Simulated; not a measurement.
**The cluster TaSi2+: inputs that go wrong**

Aim: try 2 inputs for the cluster TaSi2+ as typed, read how each ends, and find what has to change.

Program: an electronic-structure code, Gaussian basis. Level of theory: the settings change from run to run. These are calculated values, not measurements.

2 further runs of the same task are left out: 1 that didn't finish, 1 set aside as unsound or not needed. Runs told in other sessions of the task aren't counted.

## Step 1: The geometry

The geometry comes from an earlier relaxation with B3LYP-D4 in a triple-zeta def2 set; it is a stationary point. Ta takes a core potential in def2 sets; no spin-orbit term is included.

3 atoms, charge 1, spin multiplicity 1.

Atoms are counted from 1 here; the program's logs count them from 0.

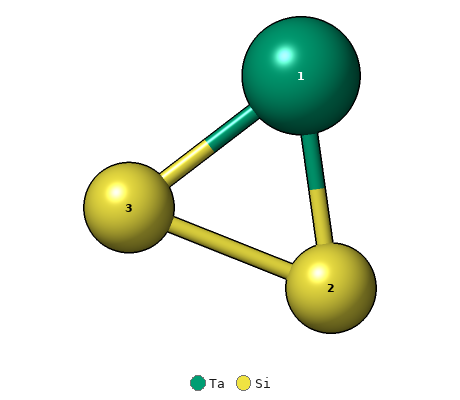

The structure; tantalum teal, silicon yellow; atoms are numbered from 1 in the order of the file.

## Step 2: Attempt 1

Input file in.yaml:

```yaml
crystal:
  periodic: [false, false, false]
  atoms:
    - {symbol: Ta, position_ang: [-0.217418, 1.344144, 0.195278]}
    - {symbol: Si, position_ang: [0.887017, -0.403887, -0.978046]}
    - {symbol: Si, position_ang: [-0.669589, -0.940257, 0.782768]}
basis:
  gaussian: {orbitals: def2-SVP, fitting: {mean_field: def2-universal-jkfit}, point_charges: [{charge: 1.00, position_ang: [4.189, -0.950, 0.595]}]}
total_charge: 1
hamiltonian: {xc: {name: HF}}
correlation: {method: mp2, frozen_orbitals: {Ta: 9}}
accuracy: high
scf: {lower_state_search: off}
```

Launch:

```console
dft run in.yaml --threads 4 --pin off --events-out ev --progress --plain --max-ram 3916MiB
```

The log of the run:

```text
Functional definition: HF
  name "HF"
  cite "Fock, Z. Phys. 61, 126 (1930) doi:10.1007/BF01340294"
  parent pbe
  exchange = exact_x
  correlation = 0
these checks for a lower state are left out or cut short: stability, starts, cluster_reference, orbital_swaps, neighbouring_geometries, increment
Error: "frozen_orbitals" has no count for Si
```

It took 0.05 s on 4 threads of Arm Neoverse V1, shared host.

Diagnosis: Refused before any calculation. Frozen orbitals are typed for one element alone, and the program wants a count for each. Fix: leave frozen_orbitals out, or give every element a count that its core really has, and remove the point charge.

## Step 3: Attempt 2

Input file in.yaml:

```yaml
crystal:
  periodic: [false, false, false]
  atoms:
    - {symbol: Ta, position_ang: [-0.217418, 1.344144, 0.195278]}
    - {symbol: Si, position_ang: [0.887017, -0.403887, -0.978046]}
    - {symbol: Si, position_ang: [-0.669589, -0.940257, 0.782768]}
basis:
  gaussian: {orbitals: def2-SVPD, fitting: {mean_field: def2-universal-jkfit}}
total_charge: -2
magnetization: {spin_polarized: true, initial_magnetization: 1}
hamiltonian: {xc: {name: PBE0}}
output: {forces: true}
```

The command is unchanged.

The log of the run, shortened:

```text
Functional definition: PBE0
  name "PBE0"
  cite "Adamo & Barone, J. Chem. Phys. 110, 6158 (1999) doi:10.1063/1.478522"
  cite "Perdew, Burke & Ernzerhof, Phys. Rev. Lett. 77, 3865 (1996) doi:10.1103/PhysRevLett.77.3865"
  parent pbe
[...]
483 factors; integrals over basis functions are off by at most 4.7e-2 eV
[...]
mean field -17288.86891443 eV, -635.3542137892 hartree, gradient 9.4e-6 eV, S^2 1.489742; 9 other end points of the search recorded, 0 dependent functions left out
[...]
reference -17288.86893543 eV, -635.3542145609 hartree; 22, 21 occupied and 61, 62 virtual orbitals, 483 factors
Total energy: -17288.86893543 eV, -635.3542145609 hartree
Atom 0 at    -0.217418     1.344144     0.195278 Å, force    -0.203367     0.558739     0.207595 eV/Å
Atom 1 at     0.887017    -0.403887    -0.978046 Å, force     0.068626    -0.437110    -0.061178 eV/Å
Atom 2 at    -0.669589    -0.940257     0.782768 Å, force     0.134741    -0.121629    -0.146417 eV/Å
Dipole moment:    -0.166564     0.994148     0.150871 e Å
```

It took 11 s on 4 threads of Arm Neoverse V1, shared host.

**Diagnosis.** It ended without an error, which proves nothing about the input. The charge is far from anything that the molecule holds. The typed spin has to follow the charge. It asks for charge -2; the species has +1. Its energy belongs to another ion. Fix: type the charge that the molecule really has.

## Step 4: Summary

```csv
attempt,level,ended,cause,time
1,MP2/def2-SVP,refused,"frozen orbitals are typed for one element alone, and the program wants a count for each",0.05 s
2,PBE0/def2-SVPD,converged,the charge is far from anything that the molecule holds,11 s
```

1 refused, 1 converged. A refusal costs next to no computing time. The dangerous case is the input that converges on a wrong geometry, charge, spin, basis or grid: often only a look at the input shows it.

A small anion of this charge may not be bound in the gas phase; the finite basis can hold electrons that would leave.
